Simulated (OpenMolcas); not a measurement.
**Cu³⁺: multiconfigurational calculation**

Cu³⁺, among 5 point charges of −0.65 e at 1.97 Å, trigonal bipyramid (D3h), axial distortion 0.96, whose field is part of the energies. Computed at this level: state-averaged SS-CASPT2, IPEA shift 0.25, imaginary shift 0.1 hartree, closed shells 3s 3p correlated, active space 8 electrons in the shell 3d, basis ANO-RCC-VDZP, DKH2 scalar Hamiltonian, spin-orbit coupling by RASSI with atomic mean-field integrals (OpenMolcas).

Input:
```
&GATEWAY
Coord
1

Cu 0.0 0.0 0.0
Basis=ANO-RCC-VDZP
Group=NoSym
NoMove
AngMom=0.0 0.0 0.0
AMFI
XField
5 Angstrom 0
1.970000 0.000000 0.000000 -0.650000
-0.985000 1.706070 0.000000 -0.650000
-0.985000 -1.706070 0.000000 -0.650000
0.000000 0.000000 1.891200 -0.650000
0.000000 0.000000 -1.891200 -0.650000
&SEWARD
&RASSCF
FileOrb=start.orb
Symmetry=1
Spin=3
nActEl=8 0 0
Inactive=9
Ras2=5
CIRoot=10 10 1
SDav=10
CIMx=300
Iter=120 100
PrWF=0.3
OrbListing=Nothing
MaxOrb=0
>>> COPY $Project.JobIph JOB001
&RASSCF
FileOrb=start.orb
Symmetry=1
Spin=1
nActEl=8 0 0
Inactive=9
Ras2=5
CIRoot=15 15 1
SDav=15
CIMx=300
Iter=120 100
PrWF=0.3
OrbListing=Nothing
MaxOrb=0
>>> COPY $Project.JobIph JOB002
&RASSI
NrOfJobIphs=2 10 15
1 2 3 4 5 6 7 8 9 10
1 2 3 4 5 6 7 8 9 10 11 12 13 14 15
IphNames
JOB001
JOB002
EJob
SpinOrbit
DIPRint=1.0
SOCoupling=1000.0
Subsets=2
Property=9
'ANGMOM' 1 'ANGMOM' 2 'ANGMOM' 3 'MLTPL  1' 1 'MLTPL  1' 2 'MLTPL  1' 3
'AMFI' 1 'AMFI' 2 'AMFI' 3
SOProperty=3
'ANGMOM' 1 'ANGMOM' 2 'ANGMOM' 3
>>> COPY JOB001 $Project.JobIph
&CASPT2
Multistate=10 1 2 3 4 5 6 7 8 9 10
NoMult
Frozen=5
IPEA=0.25
Imaginary=0.1
MaxIter=60
WThr=0.0 0.3 0.05
PrWF=0.5
NoMix
>>> COPY JOB002 $Project.JobIph
&CASPT2
Multistate=15 1 2 3 4 5 6 7 8 9 10 11 12 13 14 15
NoMult
Frozen=5
IPEA=0.25
Imaginary=0.1
MaxIter=60
WThr=0.0 0.3 0.05
PrWF=0.5
NoMix
```

The file start.orb holds starting orbitals from an earlier step. A driver script formed the levels outside the program, from RASSI's spin-orbit matrix and the CASPT2 energies (for multi-state variants, the effective Hamiltonian), averaged over the components of each term or state. The log and the time are those of the CASPT2 step.

Run as:
```bash
OMP_NUM_THREADS=1 MOLCAS_MEM=1689 MOLCAS_PROJECT=a pymolcas a.inp > a.log  # once for each step of the input, in one work folder
```

Log (extracts):
```
--- CASPT2 ---
Orbital specifications:
      -----------------------

      Symmetry species                           1
                                                 a
      Frozen orbitals                            5
      Inactive orbitals                          4
      Active orbitals                            5
      Secondary orbitals                        20
      Deleted orbitals                           0
      Number of basis functions                 34
Type of calculation                        SS-CASPT2
      Fock operator                              state-specific
      IPEA shift                                 0.25
      Real shift                                 0.00
      Imaginary shift                            0.10
      The input orbitals will be transformed to quasi-canonical
Reference energy:       -1653.5777421891
      E2 (Non-variational):      -0.4140220676
      Shift correction:          -0.0000757832
      E2 (Variational):          -0.4140978507
      Total energy:           -1653.9918400399
      Residual norm:              0.0000000439
      Reference weight:           0.95089
      Contributions to the CASPT2 correlation energy
      Active & Virtual Only:         -0.2002891500
      One Inactive Excited:          -0.1647345247
      Two Inactive Excited:          -0.0489983928
Reference energy:       -1653.5777421890
      E2 (Non-variational):      -0.4140223461
      Shift correction:          -0.0000757840
      E2 (Variational):          -0.4140981301
      Total energy:           -1653.9918403190
      Residual norm:              0.0000000439
      Reference weight:           0.95089
      Contributions to the CASPT2 correlation energy
      Active & Virtual Only:         -0.2002894285
      One Inactive Excited:          -0.1647345247
      Two Inactive Excited:          -0.0489983928
::    CASPT2 Root  1     Total energy:  -1653.99184004
::    CASPT2 Root  2     Total energy:  -1653.99184032
::    CASPT2 Root  3     Total energy:  -1653.99292787
::    CASPT2 Root  4     Total energy:  -1653.99292786
::    CASPT2 Root  5     Total energy:  -1653.98902260
::    CASPT2 Root  6     Total energy:  -1653.98979074
::    CASPT2 Root  7     Total energy:  -1653.98978364
::    CASPT2 Root  8     Total energy:  -1653.90486123
::    CASPT2 Root  9     Total energy:  -1653.90486126
::    CASPT2 Root 10     Total energy:  -1653.89768756
--- CASPT2 ---
Orbital specifications:
      -----------------------

      Symmetry species                           1
                                                 a
      Frozen orbitals                            5
      Inactive orbitals                          4
      Active orbitals                            5
      Secondary orbitals                        20
      Deleted orbitals                           0
      Number of basis functions                 34
Type of calculation                        SS-CASPT2
      Fock operator                              state-specific
      IPEA shift                                 0.25
      Real shift                                 0.00
      Imaginary shift                            0.10
      The input orbitals will be transformed to quasi-canonical
Reference energy:       -1653.4934631223
      E2 (Non-variational):      -0.4313675596
      Shift correction:          -0.0000824918
      E2 (Variational):          -0.4314500514
      Total energy:           -1653.9249131738
      Residual norm:              0.0000000314
      Reference weight:           0.94768
      Contributions to the CASPT2 correlation energy
      Active & Virtual Only:         -0.2071904272
      One Inactive Excited:          -0.1669769213
      Two Inactive Excited:          -0.0572002111
Reference energy:       -1653.4934631222
      E2 (Non-variational):      -0.4316380535
      Shift correction:          -0.0000826246
      E2 (Variational):          -0.4317206781
      Total energy:           -1653.9251838004
      Residual norm:              0.0000000317
      Reference weight:           0.94762
      Contributions to the CASPT2 correlation energy
      Active & Virtual Only:         -0.2071776663
      One Inactive Excited:          -0.1672080395
      Two Inactive Excited:          -0.0572523478
::    CASPT2 Root  1     Total energy:  -1653.92491317
::    CASPT2 Root  2     Total energy:  -1653.92518380
::    CASPT2 Root  3     Total energy:  -1653.92336929
::    CASPT2 Root  4     Total energy:  -1653.92151908
::    CASPT2 Root  5     Total energy:  -1653.92151907
::    CASPT2 Root  6     Total energy:  -1653.87555434
::    CASPT2 Root  7     Total energy:  -1653.87290869
::    CASPT2 Root  8     Total energy:  -1653.87290865
::    CASPT2 Root  9     Total energy:  -1653.87247515
::    CASPT2 Root 10     Total energy:  -1653.87236941
::    CASPT2 Root 11     Total energy:  -1653.86862374
::    CASPT2 Root 12     Total energy:  -1653.86861313
::    CASPT2 Root 13     Total energy:  -1653.86273025
::    CASPT2 Root 14     Total energy:  -1653.86265640
::    CASPT2 Root 15     Total energy:  -1653.71427854
```

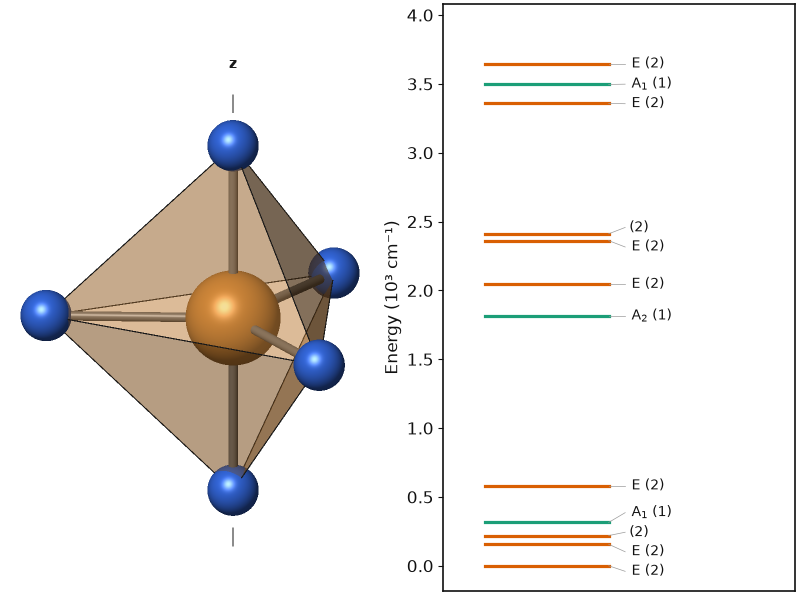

Fig. 1: Cu³⁺ (3d⁸) among 5 point charges of −0.65 e at 1.97 Å, arranged as: trigonal bipyramid (D3h), axial distortion 0.96, with its levels. Labels give the representation in O, Td, D4 or D3 as the site allows (double group for half-integer spin) where it could be assigned and, in brackets, the degeneracy; spin-free states, where drawn, share the zero of the spin-orbit levels. The ground level is E, doubly degenerate, 100 % from states of spin multiplicity 3. Its principal g values are 0.00, 0.00 and 5.16, easy-axis. The next level lies at 156 cm⁻¹ (E).

Key numbers:

- outcome: converged
- energy of the lowest spin-free term: −1653.99293 hartree
- energy of the lowest spin-orbit level: −1653.99903 hartree
- CASPT2 correlation energy: −0.4152 hartree
- largest spread among components of a term: 59.4 cm⁻¹
- lowest reference weight: 0.943
- hardware: 1 thread of Arm Neoverse V2, 24 GiB of memory available, shared host
- wall time: 1.8 s

Notes:

The components of ¹E, which symmetry makes degenerate, are split by 59 cm⁻¹ in CASPT2. This is an artefact; the levels of such states rest on averages and are uncertain by about as much. To bear in mind: point charges lack covalency, field too small at true ligand charges.
